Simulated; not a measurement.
# CH₆O₄Ti: single points with varied inputs, part 2 of 2

Gaussian basis; the settings change from run to run. Earlier steps stand in the parts before.

### 7 PBE0-DH/6-31G*

Set apart from the defaults: charge +1, multiplicity 2, a grid of angular degree 47.

Contents of in.yaml:

```yaml
crystal:
  periodic: [false, false, false]
  atoms:
    - {symbol: C, position_ang: [-0.179286, -1.428325, 1.635235]}
    - {symbol: O, position_ang: [0.098823, -0.903188, 0.376086]}
    - {symbol: Ti, position_ang: [0.218297, 0.510760, -0.686974]}
    - {symbol: O, position_ang: [1.965403, 0.745722, -1.104661]}
    - {symbol: O, position_ang: [-0.777358, 0.274745, -2.173198]}
    - {symbol: O, position_ang: [-0.407232, 1.977487, 0.158854]}
    - {symbol: H, position_ang: [0.736688, -1.823160, 2.086095]}
    - {symbol: H, position_ang: [-0.902682, -2.245536, 1.547704]}
    - {symbol: H, position_ang: [-0.594868, -0.662138, 2.298481]}
    - {symbol: H, position_ang: [2.367315, 1.481438, -1.568316]}
    - {symbol: H, position_ang: [-1.261806, -0.482848, -2.500805]}
    - {symbol: H, position_ang: [-1.186394, 2.499844, -0.034498]}
basis:
  gaussian: {orbitals: "6-31G*", final_grid: {core_spheres: 20, valence_spheres: 16, degree: 47}}
total_charge: 1
magnetization: {spin_polarized: true, initial_magnetization: 1}
hamiltonian: {xc: {name: PBE0-DH}}
output: {forces: true}
```

The run is started by

```console
dft run in.yaml --threads 4 --pin off --events-out ev --progress --plain --max-ram 11315MiB
```

Output, shortened:

```text
Functional definition: PBE0-DH
  name "PBE0-DH"
  cite "Brémond & Adamo, J. Chem. Phys. 135, 024106 (2011) doi:10.1063/1.3604569"
  cite "Perdew, Burke & Ernzerhof, Phys. Rev. Lett. 77, 3865 (1996) doi:10.1103/PhysRevLett.77.3865"
[...]
1204 factors; integrals over basis functions are off by at most 9.9e-4 eV
[...]
mean field -32408.13074038 eV, -1190.9768376889 hartree, gradient 2.7e-6 eV, S^2 0.778401; 6 other end points of the search recorded, 0 dependent functions left out
10 core orbitals not correlated: weight in the atoms' cores, before any rotation towards them, 1.000 or more for the frozen orbitals, at most 0.000 for the correlated occupied ones
reference -32408.13078352 eV, -1190.9768392742 hartree; 23, 22 occupied and 90, 91 virtual orbitals, 1204 factors
second order -41.51449725 eV of doubles, -0.00000000 eV of singles
[...]
Atom 2 at     0.218297     0.510760    -0.686974 Å, force    -0.046591     4.347252    -3.343584 eV/Å
Atom 3 at     1.965403     0.745722    -1.104661 Å, force    -1.697673    -0.361325     0.416272 eV/Å
Atom 4 at    -0.777358     0.274745    -2.173198 Å, force     1.139060     0.226153     1.861022 eV/Å
Atom 5 at    -0.407232     1.977487     0.158854 Å, force     0.900412    -1.808184    -0.551225 eV/Å
Atom 6 at     0.736688    -1.823160     2.086095 Å, force     0.480997    -0.090100    -0.098225 eV/Å
Atom 7 at    -0.902682    -2.245536     1.547704 Å, force     0.371066    -0.215204    -0.286618 eV/Å
Atom 8 at    -0.594868    -0.662138     2.298481 Å, force     0.441722     0.225702    -0.103757 eV/Å
Atom 9 at     2.367315     1.481438    -1.568316 Å, force     0.659055     0.333251    -0.191521 eV/Å
Atom 10 at    -1.261806    -0.482848    -2.500805 Å, force    -0.246285    -0.252759    -0.378546 eV/Å
Atom 11 at    -1.186394     2.499844    -0.034498 Å, force    -0.346264     0.305810    -0.102220 eV/Å
Dipole moment:    -0.291803    -0.605813     0.565248 e Å
```

It took 42 s on 4 threads of Arm Neoverse V2, shared host; peak memory 0.87 GiB.

Largest force 5.485 eV/Å, ⟨S²⟩ 0.778.

### 8 revPBE/x2c-TZVPPall

Set apart from the defaults: atoms shaken by 0.08 Å.

Contents of in.yaml:

```yaml
crystal:
  periodic: [false, false, false]
  atoms:
    - {symbol: C, position_ang: [-0.151210, -1.450778, 1.670409]}
    - {symbol: O, position_ang: [0.117768, -0.883503, 0.554345]}
    - {symbol: Ti, position_ang: [0.112659, 0.482407, -0.636423]}
    - {symbol: O, position_ang: [1.999948, 0.650340, -1.132173]}
    - {symbol: O, position_ang: [-0.758252, 0.294421, -2.226132]}
    - {symbol: O, position_ang: [-0.233375, 2.026477, 0.216815]}
    - {symbol: H, position_ang: [0.723852, -1.711356, 2.181399]}
    - {symbol: H, position_ang: [-0.977051, -2.311589, 1.496312]}
    - {symbol: H, position_ang: [-0.759776, -0.806108, 2.325599]}
    - {symbol: H, position_ang: [2.565066, 1.545503, -1.423632]}
    - {symbol: H, position_ang: [-1.250916, -0.516247, -2.719664]}
    - {symbol: H, position_ang: [-1.231690, 2.397121, -0.192878]}
basis:
  gaussian: {orbitals: x2c-TZVPPall}
hamiltonian: {xc: {name: revPBE}}
output: {forces: true}
```

Launched as before.

Output, shortened:

```text
Functional definition: revPBE
  name "revPBE"
  cite "Zhang & Yang, Phys. Rev. Lett. 80, 890 (1998) doi:10.1103/PhysRevLett.80.890"
  cite "Perdew, Burke & Ernzerhof, Phys. Rev. Lett. 77, 3865 (1996) doi:10.1103/PhysRevLett.77.3865"
[...]
1571 factors; their error is unknown
[...]
mean field -32566.33814858 eV, -1196.7908527033 hartree, gradient 2.4e-5 eV, S^2 0.000000; 0 other end points of the search recorded, 0 dependent functions left out
[...]
reference -32566.33822178 eV, -1196.7908553937 hartree; 33, 33 occupied and 270, 270 virtual orbitals, 1571 factors
Total energy: -32566.33822178 eV, -1196.7908553937 hartree
Relativity: scalar
Atom 0 at    -0.151210    -1.450778     1.670409 Å, force    -4.793979    -2.491399     2.907658 eV/Å
Atom 1 at     0.117768    -0.883503     0.554345 Å, force     0.932727     2.602582    -5.321922 eV/Å
Atom 2 at     0.112659     0.482407    -0.636423 Å, force     3.525859    -0.555280    -0.858710 eV/Å
Atom 3 at     1.999948     0.650340    -1.132173 Å, force     0.633237     2.871946    -0.529779 eV/Å
Atom 4 at    -0.758252     0.294421    -2.226132 Å, force    -2.236189    -2.738568    -1.670640 eV/Å
Atom 5 at    -0.233375     2.026477     0.216815 Å, force    -4.736225     2.208137    -1.342621 eV/Å
Atom 6 at     0.723852    -1.711356     2.181399 Å, force     1.459073    -1.205163     1.191242 eV/Å
Atom 7 at    -0.977051    -2.311589     1.496312 Å, force     1.927183     0.691733     0.523571 eV/Å
Atom 8 at    -0.759776    -0.806108     2.325599 Å, force     0.107122     0.404318     0.519071 eV/Å
Atom 9 at     2.565066     1.545503    -1.423632 Å, force    -2.465383    -3.288392     1.136556 eV/Å
Atom 10 at    -1.250916    -0.516247    -2.719664 Å, force     1.695407     2.729537     1.737208 eV/Å
Atom 11 at    -1.231690     2.397121    -0.192878 Å, force     3.951169    -1.229450     1.708365 eV/Å
Dipole moment:    -0.565535    -0.014768    -0.052839 e Å
```

It took 5.5 s on 4 threads of Arm Neoverse V2, shared host.

Largest force 6.135 eV/Å, dipole 2.73 D.

### 9 B2GP-PLYP/cc-pVTZ

This run has high accuracy, the search for lower states set to light.

Contents of in.yaml:

```yaml
crystal:
  periodic: [false, false, false]
  atoms:
    - {symbol: C, position_ang: [-0.179286, -1.428325, 1.635235]}
    - {symbol: O, position_ang: [0.098823, -0.903188, 0.376086]}
    - {symbol: Ti, position_ang: [0.218297, 0.510760, -0.686974]}
    - {symbol: O, position_ang: [1.965403, 0.745722, -1.104661]}
    - {symbol: O, position_ang: [-0.777358, 0.274745, -2.173198]}
    - {symbol: O, position_ang: [-0.407232, 1.977487, 0.158854]}
    - {symbol: H, position_ang: [0.736688, -1.823160, 2.086095]}
    - {symbol: H, position_ang: [-0.902682, -2.245536, 1.547704]}
    - {symbol: H, position_ang: [-0.594868, -0.662138, 2.298481]}
    - {symbol: H, position_ang: [2.367315, 1.481438, -1.568316]}
    - {symbol: H, position_ang: [-1.261806, -0.482848, -2.500805]}
    - {symbol: H, position_ang: [-1.186394, 2.499844, -0.034498]}
basis:
  gaussian: {orbitals: cc-pVTZ}
hamiltonian: {xc: {name: B2GP-PLYP}}
accuracy: high
scf: {lower_state_search: light}
```

The command is unchanged.

Output, shortened:

```text
Functional definition: B2GP-PLYP
  name "B2GP-PLYP"
  cite "Karton, Tarnopolsky, Lamère, Schatz & Martin, J. Phys. Chem. A 112, 12868 (2008) doi:10.1021/jp801805p"
  cite "Becke, Phys. Rev. A 38, 3098 (1988) doi:10.1103/PhysRevA.38.3098"
  cite "Lee, Yang & Parr, Phys. Rev. B 37, 785 (1988) doi:10.1103/PhysRevB.37.785"
[...]
5548 factors; integrals over basis functions are off by at most 2.2e-8 eV
[...]
mean field -32416.15354633 eV, -1191.2716703697 hartree, gradient 2.8e-8 eV, S^2 0.000000; 0 other end points of the search recorded, 0 dependent functions left out
10 core orbitals not correlated: weight in the atoms' cores, before any rotation towards them, 1.000 or more for the frozen orbitals, at most 0.000 for the correlated occupied ones
reference -32416.15357252 eV, -1191.2716713322 hartree; 23, 23 occupied and 269, 269 virtual orbitals, 5548 factors
second order -50.39614132 eV of doubles, -0.00000000 eV of singles
Total energy: -32434.29618340 eV, -1191.9383999844 hartree
```

Run time: 49 s. Hardware: 4 threads of Arm Neoverse V2, shared host; peak memory 3 GiB.

### 10 B2GP-PLYP/cc-pVTZ-DK

Options: unrestricted orbitals, the search for lower states set to light.

Changes to in.yaml since step 9:

```diff
@@ -16,5 +16,6 @@
 basis:
-  gaussian: {orbitals: cc-pVTZ}
+  gaussian: {orbitals: cc-pVTZ-DK}
+magnetization: {spin_polarized: true, initial_magnetization: 0}
 hamiltonian: {xc: {name: B2GP-PLYP}}
-accuracy: high
 scf: {lower_state_search: light}
+output: {forces: true}
```

The command is unchanged.

Output, shortened:

```text
Functional definition: B2GP-PLYP
  name "B2GP-PLYP"
  cite "Karton, Tarnopolsky, Lamère, Schatz & Martin, J. Phys. Chem. A 112, 12868 (2008) doi:10.1021/jp801805p"
  cite "Becke, Phys. Rev. A 38, 3098 (1988) doi:10.1103/PhysRevA.38.3098"
  cite "Lee, Yang & Parr, Phys. Rev. B 37, 785 (1988) doi:10.1103/PhysRevB.37.785"
[...]
1917 factors; integrals over basis functions are off by at most 9.4e-4 eV
[...]
mean field -32540.76058508 eV, -1195.8508945819 hartree, gradient 1.0e-6 eV, S^2 0.000000; 0 other end points of the search recorded, 0 dependent functions left out
10 core orbitals not correlated: weight in the atoms' cores, before any rotation towards them, 1.000 or more for the frozen orbitals, at most 0.000 for the correlated occupied ones
reference -32540.76075025 eV, -1195.8509006519 hartree; 23, 23 occupied and 269, 269 virtual orbitals, 1917 factors
[...]
Atom 2 at     0.218297     0.510760    -0.686974 Å, force    -0.047132    -0.042079    -0.028565 eV/Å
Atom 3 at     1.965403     0.745722    -1.104661 Å, force     0.213359     0.043141    -0.043127 eV/Å
Atom 4 at    -0.777358     0.274745    -2.173198 Å, force    -0.107379    -0.043125    -0.154015 eV/Å
Atom 5 at    -0.407232     1.977487     0.158854 Å, force    -0.072315     0.159263     0.084989 eV/Å
Atom 6 at     0.736688    -1.823160     2.086095 Å, force    -0.161236     0.071384    -0.082546 eV/Å
Atom 7 at    -0.902682    -2.245536     1.547704 Å, force     0.128321     0.146220     0.010116 eV/Å
Atom 8 at    -0.594868    -0.662138     2.298481 Å, force     0.073587    -0.121727    -0.128523 eV/Å
Atom 9 at     2.367315     1.481438    -1.568316 Å, force    -0.021046    -0.024434     0.014366 eV/Å
Atom 10 at    -1.261806    -0.482848    -2.500805 Å, force     0.013465     0.026846     0.015604 eV/Å
Atom 11 at    -1.186394     2.499844    -0.034498 Å, force     0.021861    -0.024958     0.002753 eV/Å
Dipole moment:    -0.378177    -0.056441     0.043361 e Å
```

It took 76 s on 4 threads of Arm Neoverse V2, shared host; peak memory 1.7 GiB.

Largest force 0.574 eV/Å, dipole 1.85 D, ⟨S²⟩ 0.000.

### 11 The runs in one table

```csv
level,charge,multiplicity,geometry,functions,energy (eV),time
wB97X/def2-TZVPP,0,1,relaxed,303,-32445.610,18 s
wB97M-V/def2-mTZVPP,1,2,"shaken, point charge",178,-32419.990,1.9 min
B3LYP/6-31G*,1,2,relaxed,123,-32432.245,4.2 s
HF/ANO-RCC-VTZP,0,1,relaxed,293,-32494.849,21 s
B97M-V/def2-SVPD,0,3,relaxed,194,-32421.176,5.6 min
PBE0-DH/6-31G*,1,2,relaxed,123,-32413.320,42 s
revPBE/x2c-TZVPPall,0,1,shaken,303,-32566.338,5.5 s
B2GP-PLYP/cc-pVTZ,0,1,relaxed,302,-32434.296,49 s
B2GP-PLYP/cc-pVTZ-DK,0,1,relaxed,302,-32558.857,76 s
```

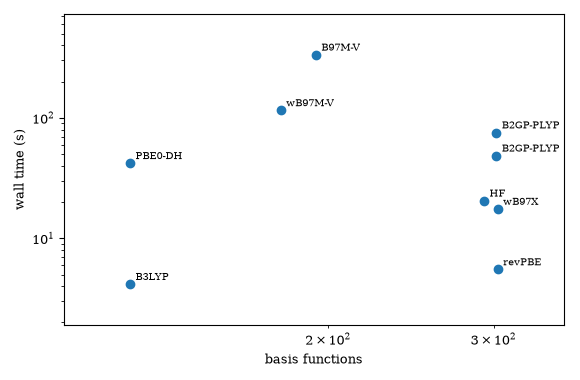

Wall time against the number of basis functions (shared host).

### 12 Outcome

This closing draws on all 2 parts.

```
                                         quantity                      value
                                             runs                          9
                                         quickest        B3LYP/6-31G*, 4.2 s
                                          slowest  B97M-V/def2-SVPD, 5.6 min
spread of total energies, same state and geometry                   124.6 eV
                  dipole, same state and geometry             1.84 to 1.86 D
```

In words: B97M-V/def2-SVPD took 80 times as long as B3LYP/6-31G*. The jobs differ in tasks and options as well as level. Total energies at one charge and spin differ by 125 eV between levels, so only differences within one level mean anything. Some of these runs are scalar-relativistic and others not, which shifts the totals of all-electron atoms past neon by several eV an atom and more; core potentials, where a basis has them, take the core out of the total altogether. At the PBE0-D4/def2-TZVP geometry and in the same state, the sound runs without point charges leave forces up to 1.13 eV/Å (HF/ANO-RCC-VTZP), against 6.1 eV/Å where the atoms were moved. At that geometry and state the dipole changes by 1 % between the lowest and highest value.
